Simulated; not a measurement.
# The substitutional impurity Ca_Ce in Cs2CeCl6 (P-3m1) at charge −1

Aim: the structure, spin and electronic states of Ca_Ce in Cs2CeCl6 (P-3m1) with charge −1. The model is a cell of 54 host atoms with 1 Ce taken out and 1 Ca put in.

Calculated with an electronic-structure code; plane-wave PAW DFT, PBEsol+U (5 eV) and PBE0; relaxation and single points of a defect supercell at fixed charge in a uniform background.

In doubt: a part-filled 4f shell, where there is one, can sit in one of many states, so energies may not be the lowest and differences between runs may mislead; derivatives with an open 4f shell can jump between states, which bears on forces and vibrations.

### Step 1. The structure

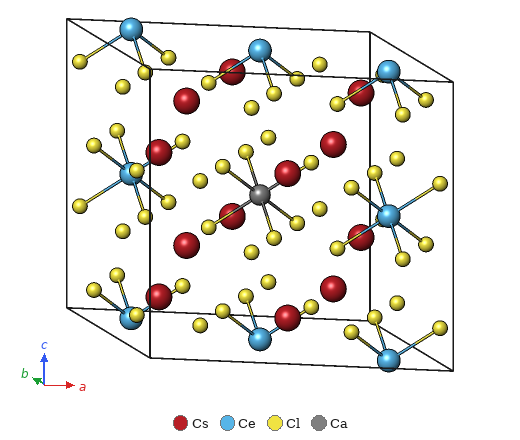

The starting structure, seen slightly off an axis (caesium red, cerium blue, chlorine yellow, calcium grey). Some periodic images of atoms are drawn too.

The cell holds 54 atoms: 12 Cs, 5 Ce, 36 Cl and 1 Ca. Its edges and angles: a = 12.867 Å, b = 12.867 Å, c = 12.031 Å, α = 90.0°, β = 90.0°, γ = 120.0°. It derives from Cs2CeCl6 (space group P-3m1). Nearest the centre at fractional (0.333, 0.667, 0.500): Ca35 at 0.00 Å, Cl14 at 2.61 Å, Cl46 at 2.61 Å, Cl16 at 2.61 Å, Cl53 at 2.61 Å, Cl11 at 2.61 Å, Cl50 at 2.61 Å, Cs28 at 4.57 Å. The cell carries charge −1.

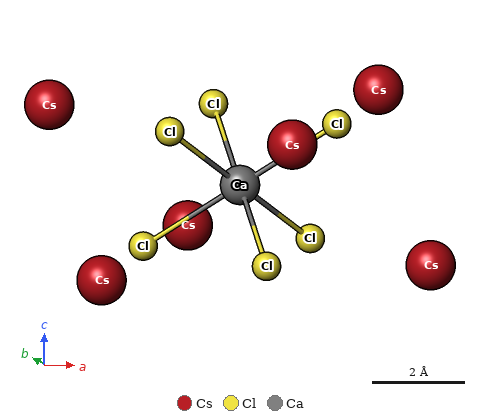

The atoms within 5 Å of the centre.

Coordinates:

```xyz
54
Lattice="11.1430 6.4334 0.0000 -11.1430 6.4334 0.0000 0.0000 0.0000 12.0314" Properties=species:S:1:pos:R:3 pbc="T T T"
Cs   -7.4286    4.2889    1.5885
Cs    0.0000    4.2889    1.5885
Cs    7.4286    4.2889    1.5885
Cs   -3.7143    2.1445    4.4272
Cs    3.7143    2.1445    4.4272
Cs    0.0000    8.5778    4.4272
Ce    0.0000    0.0000    0.0000
Ce   -3.7143    6.4334    0.0000
Ce    3.7143    6.4334    0.0000
Cl    0.0000    2.1776    4.5753
Cl   -3.7143    8.6110    4.5753
Cl    3.7143    8.6110    4.5753
Cl   -9.2571    5.3446    4.5753
Cl   -1.8284    5.3446    4.5753
Cl    5.6002    5.3446    4.5753
Cl   -5.6002    5.3446    4.5753
Cl    1.8284    5.3446    4.5753
Cl    9.2571    5.3446    4.5753
Cl   -3.7143    4.2558    1.4404
Cl    3.7143    4.2558    1.4404
Cl    0.0000   10.6892    1.4404
Cl   -1.8859    1.0888    1.4404
Cl   -5.6002    7.5222    1.4404
Cl    1.8284    7.5222    1.4404
Cl    1.8859    1.0888    1.4404
Cl   -1.8284    7.5222    1.4404
Cl    5.6002    7.5222    1.4404
Cs   -7.4286    4.2889    7.6042
Cs    0.0000    4.2889    7.6042
Cs    7.4286    4.2889    7.6042
Cs   -3.7143    2.1445   10.4429
Cs    3.7143    2.1445   10.4429
Cs    0.0000    8.5778   10.4429
Ce    0.0000    0.0000    6.0157
Ca   -3.7143    6.4334    6.0157
Ce    3.7143    6.4334    6.0157
Cl    0.0000    2.1776   10.5910
Cl   -3.7143    8.6110   10.5910
Cl    3.7143    8.6110   10.5910
Cl   -9.2571    5.3446   10.5910
Cl   -1.8284    5.3446   10.5910
Cl    5.6002    5.3446   10.5910
Cl   -5.6002    5.3446   10.5910
Cl    1.8284    5.3446   10.5910
Cl    9.2571    5.3446   10.5910
Cl   -3.7143    4.2558    7.4561
Cl    3.7143    4.2558    7.4561
Cl    0.0000   10.6892    7.4561
Cl   -1.8859    1.0888    7.4561
Cl   -5.6002    7.5222    7.4561
Cl    1.8284    7.5222    7.4561
Cl    1.8859    1.0888    7.4561
Cl   -1.8284    7.5222    7.4561
Cl    5.6002    7.5222    7.4561
```

The host's dielectric constants go in as inputs: (3.27, 3.27, 3.08) for the electrons alone, (9.02, 9.02, 7.33) with the ions, from a response run on this crystal (DFPT, PBEsol+U) at that run's own cell.

The cell's shortest repeat is 12.0 Å.

The total moment is held at 1 μB.

### Step 2. Relaxation, PBEsol+U (5 eV)

Each atom starts 0.05 Å or so off its site in a random direction: a symmetric start keeps its symmetry, and would miss off-centre moves and Jahn–Teller distortions. Forces are taken at the zone centre alone. The cell holds 1 electron more than the neutral one, with a uniform background that keeps it neutral on the whole. The electron count is odd, so at least one spin is unpaired; this run locks the moment at 1 μB.

A first try with fixed occupations did not converge (100 cycles in all, 67 s). This run has a Fermi–Dirac width of 0.01 eV.

File qm1_M1.relax_smeared/input.yaml:

```yaml
crystal:
  lattice:
    - [11.14295286, 6.43338689, 0.0]
    - [-11.1429529, 6.4333868, 0.0]
    - [0.0, 0.0, 6.01569771]
  atoms:
    - { symbol: Cs, position: [0.0, 0.666667, 0.264066] }
    - { symbol: Cs, position: [0.333333, 0.333333, 0.264066] }
    - { symbol: Cs, position: [0.666667, 0.0, 0.264066] }
    - { symbol: Cs, position: [0.0, 0.333333, 0.735934] }
    - { symbol: Cs, position: [0.333333, 0.0, 0.735934] }
    - { symbol: Cs, position: [0.666667, 0.666667, 0.735934] }
    - { symbol: Ce, position: [0.0, 0.0, 0.0] }
    - { symbol: Ce, position: [0.333333, 0.666667, 0.0] }
    - { symbol: Ce, position: [0.666667, 0.333333, 0.0] }
    - { symbol: Cl, position: [0.169244, 0.169244, 0.760562] }
    - { symbol: Cl, position: [0.502577, 0.83591, 0.760562] }
    - { symbol: Cl, position: [0.83591, 0.502577, 0.760562] }
    - { symbol: Cl, position: [0.0, 0.830756, 0.760562] }
    - { symbol: Cl, position: [0.333333, 0.497423, 0.760562] }
    - { symbol: Cl, position: [0.666667, 0.16409, 0.760562] }
    - { symbol: Cl, position: [0.16409, 0.666667, 0.760562] }
    - { symbol: Cl, position: [0.497423, 0.333333, 0.760562] }
    - { symbol: Cl, position: [0.830756, 0.0, 0.760562] }
    - { symbol: Cl, position: [0.16409, 0.497423, 0.239438] }
    - { symbol: Cl, position: [0.497423, 0.16409, 0.239438] }
    - { symbol: Cl, position: [0.830756, 0.830756, 0.239438] }
    - { symbol: Cl, position: [0.0, 0.169244, 0.239438] }
    - { symbol: Cl, position: [0.333333, 0.83591, 0.239438] }
    - { symbol: Cl, position: [0.666667, 0.502577, 0.239438] }
    - { symbol: Cl, position: [0.169244, 0.0, 0.239438] }
    - { symbol: Cl, position: [0.502577, 0.666667, 0.239438] }
    - { symbol: Cl, position: [0.83591, 0.333333, 0.239438] }
  supercell: [1, 1, 2]
  defects: [{ substitution: { at: 34, symbol: Ca } }]
total_charge: -1
basis:
  ecutwfc: 420
  xc_grid: 2
hamiltonian:
  xc: pbesol
  hubbard:
    sites: [{ species: Ce, l: f, u_eff: 5.0 }]
    projectors: ortho-atomic
  pseudopotentials: { kind: paw, paw: { folder: soft_1 }, xc_functional: pbe }
kpoints:
  mp_grid: { grid: [1, 1, 1] }
magnetization:
  spin_polarized: true
  initial_magnetization: 1
  spin_locking: { lock_magnetization: hard }
scf:
  occupations: { method: fermi_dirac, width: 0.01 }
  max_iter: 100
output:
  forces: true
  charged_corrections:
    epsilon: [3.27, 3.27, 3.08]
    static_epsilon: [9.02, 9.02, 7.33]
    defect_position: [0.333333, 0.666667, 0.5]
relax:
  f_tol: 0.02
  max_steps: 60
  random_displacement: { amplitude: 0.05, seed: 8714 }
checkpoint:
  write: "../qm1_M1.relax_smeared.run"
  compress: false
  write_wavefunctions: true
  write_every: 100000
```

Launch:

```
$ dft run input.yaml --threads 8 --pin off --max-ram 17899MiB --backend cpu --events-out ev --progress --plain --runs-dir out
```

Numbers of over 12 decimals in the logs are rounded to 6 here.

Log:

```text
[... repeated set-up lines and file paths are left out, and long positions are rounded to six places ...]
Warning: where an SCF of this run starts from atoms to list the orders of its open shells, Ce (sites 6, 7, 8, 33, 35, from 0) starts with 0.96 μB on its 4f shell, in the place of the 0.02 μB that the deck gives it: an open f shell starts with all that it can [...]
Engine: dft, aarch64-unknown-linux-gnu
Pseudopotentials: kind: paw
Pseudopotential: Cs, paw, valence charge 9, recommended cutoff 420 eV (normal), soft_1/Cs.paw
Pseudopotential: Ce, paw, valence charge 12, recommended cutoff 420 eV (normal), soft_1/Ce.paw
Pseudopotential: Cl, paw, valence charge 7, recommended cutoff 420 eV (normal), soft_1/Cl.paw
Pseudopotential: Ca, paw, valence charge 10, recommended cutoff 420 eV (normal), soft_1/Ca.paw
Functional definition: PBEsol
  exchange = pbesol_x
  correlation = pbesol_c
Crystal: 54 atoms, lattice volume = 1724.988 Å³
Basis set: ecut = 420 eV, 33845 PW (Γ), exchange–correlation on 180×180×162 points (8 copies of the dense FFT grid, shifted against one another)
Bands: 270, of which v1, the nominal top of the filled ones, is band 216 counted from 1 (215 counted from 0)
Symmetry: 1 space group operations
k-points: 1
Non-local potential: Cs, projectors of the file, l = 0: 3, l = 1: 2, l = 2: 2, l = 3: 2
Non-local potential: Ce, projectors of the file, l = 0: 3, l = 1: 2, l = 2: 2, l = 3: 3
Non-local potential: Cl, projectors of the file, l = 0: 2, l = 1: 2, l = 2: 1
Non-local potential: Ca, projectors of the file, l = 0: 3, l = 1: 2, l = 2: 2
PAW form: soft (Blöchl's): semilocal exchange-correlation on the pseudo side does not see the compensation charge
PAW frozen core: Cs, regenerated for the run's functional, and the local potential with it (the file was generated under x = pbe(κ = 0.804, μ = 0.219515), c = pbe(β = 0.066725))
PAW frozen core: Ce, regenerated for the run's functional, and the local potential with it (the file was generated under x = pbe(κ = 0.804, μ = 0.219515), c = pbe(β = 0.066725))
PAW frozen core: Cl, regenerated for the run's functional, and the local potential with it (the file was generated under x = pbe(κ = 0.804, μ = 0.219515), c = pbe(β = 0.066725))
PAW frozen core: Ca, regenerated for the run's functional, and the local potential with it (the file was generated under x = pbe(κ = 0.804, μ = 0.219515), c = pbe(β = 0.066725))
PAW one-centre angular grid: Cs, 194 points (default); XC on 64 Gauss nodes
PAW one-centre angular grid: Ce, 590 points (default); XC on 64 Gauss nodes
PAW one-centre angular grid: Cl, 110 points (default); XC on 64 Gauss nodes
PAW one-centre angular grid: Ca, 110 points (default); XC on 64 Gauss nodes
Initial density: superposition of atomic densities (chi_scale 0.1, normalization cell, long waves kept (reshape's long-wave potential 0.06 eV rms))
Starting moments: Σ|m| = 1 μB on 54 of 54 sites
Initial wavefunctions: pseudopotential atomic-orbital guess
Functional: x = pbesol(κ = 0.804, μ = 0.123457), c = pbesol(β = 0.046)
SCF iter   1: F=—  HF=-139554.017359 eV  |F-HF|=—  |Δ(HF+E_count)|=         —  Δρ=2.83e-2 (↑2.55e-2 ↓2.83e-2)  dr2=9.14e1  dr2_m=3.36e0  M=1.000 μB ∫|m|=3.229 μB  β_m=0.30  ethr=3.10e-3  ⟨swp⟩=9.0  Hψ=2381  notcnv=0  defer=9
preconditioner: auto → Resta (q_TF=auto, 2.165 Å⁻¹)  ε∞=6.3  [insulator: Δε(μ)=0.044 eV  Ē_g=7.375 eV  σ=0.010 eV  W_gap=0.80  n_scr=314 (ndim 8)  ℏωp=16.9 eV  f_vac=0.000  D(μ)=17.97/eV (n_scr^D=70)  ε∞_Penn≈6.3]
spin=Collinear: Resta preconditioning applied to the charge; magnetization (m = ρ↑ − ρ↓) channel mixes plain (no charge-response kernel on spin).
SCF iter   2: F=—  HF=-139538.108520 eV  |F-HF|=—  |Δ(HF+E_count)|=    1.59e1  Δρ=1.69e-2 (↑1.69e-2 ↓1.68e-2)  dr2=2.73e1  dr2_m=1.98e0  M=1.000 μB ∫|m|=2.742 μB  β_m=0.49  ethr=3.10e-3  ⟨swp⟩=3.0  Hψ=1194  notcnv=0  defer=38
SCF iter   3: F=—  HF=-139531.033396 eV  |F-HF|=—  |Δ(HF+E_count)|=    7.08e0  Δρ=1.08e-2 (↑6.71e-3 ↓1.08e-2)  dr2=7.27e0  dr2_m=6.00e-1  M=1.000 μB ∫|m|=2.137 μB  β_m=0.51  ethr=3.10e-3  ⟨swp⟩=2.5  Hψ=1056  notcnv=0  defer=38
SCF iter   4: F=—  HF=-139530.416269 eV  |F-HF|=—  |Δ(HF+E_count)|=   6.17e-1  Δρ=6.91e-3 (↑4.17e-3 ↓6.91e-3)  dr2=3.09e0  dr2_m=2.33e-1  M=1.000 μB ∫|m|=1.849 μB  β_m=0.60  ethr=1.69e-3  ⟨swp⟩=2.0  Hψ=986  notcnv=0  defer=58
SCF iter   5: F=—  HF=-139530.650405 eV  |F-HF|=—  |Δ(HF+E_count)|=   2.34e-1  Δρ=7.17e-3 (↑2.48e-3 ↓7.17e-3)  dr2=2.50e0  dr2_m=1.81e-1  M=1.000 μB ∫|m|=1.609 μB  β_m=0.51  ethr=7.17e-4  ⟨swp⟩=2.5  Hψ=948  notcnv=0  defer=58
SCF iter   6: F=—  HF=-139530.523204 eV  |F-HF|=—  |Δ(HF+E_count)|=   1.27e-1  Δρ=5.79e-3 (↑1.25e-3 ↓5.79e-3)  dr2=1.46e0  dr2_m=1.23e-1  M=1.000 μB ∫|m|=1.427 μB  β_m=0.49  ethr=5.79e-4  ⟨swp⟩=2.0  Hψ=677  notcnv=0  defer=70
SCF iter   7: F=—  HF=-139530.472823 eV  |F-HF|=—  |Δ(HF+E_count)|=   5.04e-2  Δρ=3.43e-3 (↑1.00e-3 ↓3.43e-3)  dr2=5.71e-1  dr2_m=4.13e-2  M=1.000 μB ∫|m|=1.347 μB  β_m=0.66  ethr=3.39e-4  ⟨swp⟩=2.0  Hψ=578  notcnv=0  defer=70
SCF iter   8: F=—  HF=-139530.493426 eV  |F-HF|=—  |Δ(HF+E_count)|=   2.06e-2  Δρ=3.01e-3 (↑5.07e-4 ↓3.01e-3)  dr2=3.06e-1  dr2_m=3.38e-2  M=1.000 μB ∫|m|=1.199 μB  β_m=0.67  ethr=1.33e-4  ⟨swp⟩=3.0  Hψ=911  notcnv=0  defer=70
[...]
relax step   2: F+E_penalty+E_count = -139531.02287714 eV  Δ(F+E_penalty+E_count) = -5.424e-1 eV  max|allowed force component| = 1.272e-1 eV/Å  Δτ_max = 0.1217 Å  (14 SCF iters, dr2 threshold 3.45e-5 eV, accepted)
relax step   3: F+E_penalty+E_count = -139531.07071350 eV  Δ(F+E_penalty+E_count) = -4.784e-2 eV  max|allowed force component| = 6.312e-2 eV/Å  Δτ_max = 0.1661 Å  (19 SCF iters, dr2 threshold 1.01e-6 eV, accepted)
[...]
relax step   4: F+E_penalty+E_count = -139531.09137747 eV  Δ(F+E_penalty+E_count) = -2.066e-2 eV  max|allowed force component| = 8.861e-3 eV/Å  Δτ_max = 0.0566 Å  (18 SCF iters, accepted)
NSCF: frozen V_eff on 1 k-points
the band table was solved once a step of the walk had ended and its energy, with any forces and stress, was formed, with the checks that follow a solve (1754 applications of the Hamiltonian). They found nothing against the state; [...]
SCF converged after 18 iterations
Stability checked in part: among states of this total moment the steps that led to this state did not find it unstable. No probe was made; neither looks for a lower state of another moment (fixed_total_moment; see scf.lower_state_search)
Magnetization: 1.0000 μB (216.0000 up, 215.0000 down)
Absolute magnetization: 1.0516 μB (∫|ρ↑−ρ↓|, with the PAW one-centre terms)
Spin contamination: 0.0006 ħ² per cell (⟨S²⟩ above its minimum at these occupations)
Per-site moments (μB) at R_I (Å): [(8.980941947957905e-5, 1.452915), (0.000101878, 1.454023), (0.000104128, 1.449510), [... 51 left out ...]
Free energy (F): -139531.091377 eV
Harris-Foulkes:  -139531.091378 eV  (|F-HF|=5.93e-8)
Internal energy: -139531.073962 eV  (E = F + TS)
E sigma→0 (E₀):  -139531.082670 eV
Entropy (-TS):   -0.017415 eV (-0.323 meV/atom)
Fermi energy:    2.548948 (↑ 3.323570, ↓ 2.548948) eV
--- Per-component energies (eV) ---
  E_band       = -2017.640043
  E_kinetic    = 8691.178801
  E_local      = -16443.840232  (includes V_loc(G=0)·N_el)
  E_nonlocal   = 1981.879436
  E_hartree    = 5650.833411
  E_xc         = -6846.768111
  E_vxc        = -6873.848088  (∫ρ·V_xc dr)
  E_hubbard    = 9.190161  (on-site DFT+U / exact-exchange correction)
  E_vhub       = 8.272008  (the Hubbard potential's part of the band-sum identity)
  E_paw        = -111069.875992  (= ΣΔE_a)
  E_vpaw       = -682.952812  (= ΣTr[D̂ρ^β])
  E_aug_tail   = 0.003966  (compensation charges beyond the density's cutoff)
  E_ewald      = -21509.476973
  E_core_change = 5.801570  (= ΣΔE_core)
  E_smearing   = -0.017415  (= −TS)
  E_closure    = 0.000000  (closes the sum)
  E_deformation_potential = -11.151146  (in the stress; not in F)
  Σ components = -139531.091377   (vs F -139531.091377, Δ=0.00e0)
--- Forces (eV/Å), atoms counted from 1 ---
  atom   1  Cs     0.00047480    -0.00078380     0.00158553
  atom   2  Cs    -0.00043001    -0.00090499     0.00178807
  [... 2 atoms left out ...]
  atom   5  Cs     0.00086340    -0.00029371    -0.00549567
  [... 5 atoms left out ...]
  atom  11  Cl    -0.00101788    -0.00886099    -0.00208241
  [... 2 atoms left out ...]
  atom  14  Cl    -0.00455145     0.00019394    -0.00206932
  [... 1 atom left out ...]
  atom  16  Cl     0.00559857     0.00335530     0.00067180
  [... 11 atoms left out ...]
  atom  28  Cs    -0.00196688    -0.00186826     0.00356725
  atom  29  Cs     0.00243922     0.00036877     0.00534099
  [... 5 atoms left out ...]
  atom  35  Ca     0.00017479     0.00217316    -0.00050099
  [... 10 atoms left out ...]
  atom  46  Cl     0.00032742     0.00601301    -0.00034422
  [... 3 atoms left out ...]
  atom  50  Cl     0.00599023    -0.00511348     0.00364056
  [... 2 atoms left out ...]
  atom  53  Cl    -0.00686804    -0.00236823     0.00479642
  [... 1 atom left out ...]
  max |Σ_I F_I| component: 5.95e-5 eV/Å
--- Charged-cell corrections in eV (Makov–Payne, q = -1.000 e, ε = [9.020, 9.020, 7.330]) ---
  F (periodic)     = -139531.091377  (uncorrected; the corrections below are reported, never added to it)
  E_corr1          = +0.203193  (monopole, q²α_M/2ε̄L, of the cell on which ε is isotropic)
  F Makov-Payne    = -139530.888184  (F + E_corr1; no measured alignment; for a localised charge, not one spread in a band: unchecked)
  no potential alignment in this run, which stands beside a crystal: run the host's input off dft write-host-input, and read the two finished runs by dft place-levels (neither reads a slab, a wire or a sheet, whose cell leaves a vacuum)
--- Band table (eV) ---
  k-point 0 ↑: bands = ["-34.8681", "-31.7453", "-31.7443", "-31.7382", [... 262 left out ...] "8.0762", "9.0612", "9.0621", "9.1432"]
  k-point 0 ↓: bands = ["-34.8712", "-31.7453", "-31.7443", "-31.7387", [... 262 left out ...] "8.0802", "9.0656", "9.0666", "9.1457"]
Occupation matrices written to <dir>
--- The result so far, ahead of a search for a lower minimum behind the relaxation; the run's own can be another ---
--- Relaxed structure (4 steps of the walk, 4 accepted, 0 SCFs on fresh bases) ---
  F+E_penalty+E_count = -139531.09137747 eV   max|allowed force component| = 8.861e-3 eV/Å
  atoms:
    - { symbol: Cs, position: [0.000853, 0.666660, 0.136643] }
    - { symbol: Cs, position: [0.332943, 0.334895, 0.136636] }
    [... 2 atoms left out ...]
    - { symbol: Cs, position: [0.333012, -0.012405, 0.373354] }
    [... 5 atoms left out ...]
    - { symbol: Cl, position: [0.506671, 0.840831, 0.375780] }
    [... 2 atoms left out ...]
    - { symbol: Cl, position: [0.333235, 0.493549, 0.375592] }
    [... 1 atom left out ...]
    - { symbol: Cl, position: [0.159191, 0.666548, 0.375411] }
    [... 11 atoms left out ...]
    - { symbol: Cs, position: [0.012732, 0.666947, 0.625362] }
    - { symbol: Cs, position: [0.332659, 0.346340, 0.625088] }
    [... 5 atoms left out ...]
    - { symbol: Ca, position: [0.332925, 0.667020, 0.499405] }
    [... 10 atoms left out ...]
    - { symbol: Cl, position: [0.159058, 0.493172, 0.622765] }
    [... 3 atoms left out ...]
    - { symbol: Cl, position: [0.332971, 0.841067, 0.622397] }
    [... 2 atoms left out ...]
    - { symbol: Cl, position: [0.506837, 0.666582, 0.622189] }
    [... 55 atoms left out ...]
```

The job ended after 2.1 min (8 threads of Arm Neoverse V2, shared host; peak memory 3.1 GiB; 16 min of CPU time).

The steps of the relaxation:

```tsv
step	energy less that of the first step (eV)	largest force component (eV/Å)
1	0.0000	0.7430
2	-0.5424	0.1272
3	-0.5902	0.0631
4	-0.6109	0.0089
```

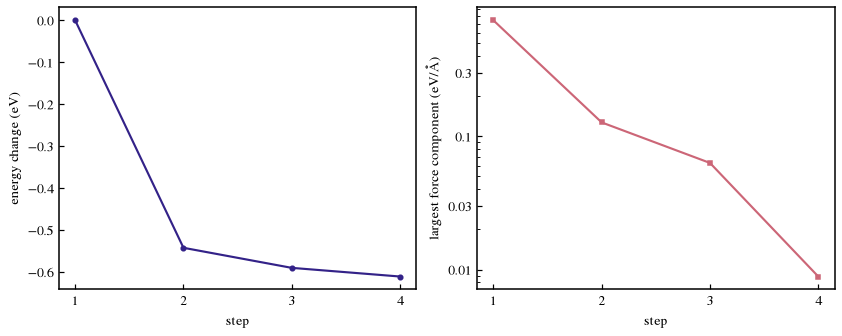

Energy and largest force along the relaxation.

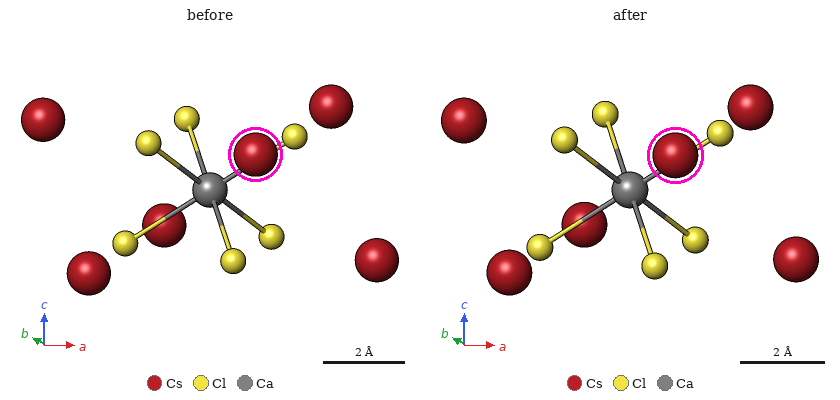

Before and after: the atoms that start within 5 Å of the centre. Cs29, which moves most, is ringed if it is among them.

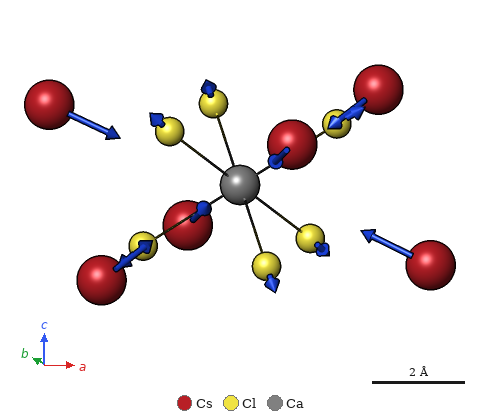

Displacements in the relaxation from the typed sites near the centre, exaggerated, the mean shift taken out; the longest in the cell stands for 0.18 Å.

The atoms that moved most (Å, from the sites as typed, ahead of the random displacement, the mean shift of all atoms taken out):

```tsv
atom	dx	dy	dz	length
Cs29	-0.146	0.082	-0.075	0.184
Cs28	0.145	0.086	-0.071	0.183
Cs6	-0.147	-0.080	0.073	0.183
Cs4	0.002	0.166	0.073	0.181
Cs30	0.000	-0.165	-0.071	0.180
Cs5	0.141	-0.079	0.074	0.178
Cs33	-0.022	-0.015	-0.074	0.079
Cl50	-0.055	0.034	0.041	0.077
```

The largest force component ends at 0.0089 eV/Å, within the tolerance of 0.02 eV/Å. The energy fell by 0.61 eV, counted from the randomly displaced start.

Neighbours of Ca35 at the end:

```tsv
atom	distance (Å)
Cl53	2.684
Cl50	2.684
Cl46	2.685
Cl16	2.685
Cl14	2.685
Cl11	2.685
Cs28	4.389
Cs30	4.391
Cs6	4.393
Cs29	4.393
Cs5	4.394
Cs4	4.396
```

(Part 1 of 2 ends here.)

[Logs are printed without paths, hosts, clocks, repeated set-up lines and the standing remarks that a program may print on its own settings, such as how far it seeks lower states.]

[Hosts, paths, dates, database ids (printed as entryN), source tags and the programs' standing remarks are cut or masked in the printed files.]

[A defect's name tells the site on which it was built; relaxed atoms can leave that site.]

[For some hosts the program warned that the k-mesh of the response run may be too coarse for force constants and the static dielectric constant; such warnings are not shown here.]
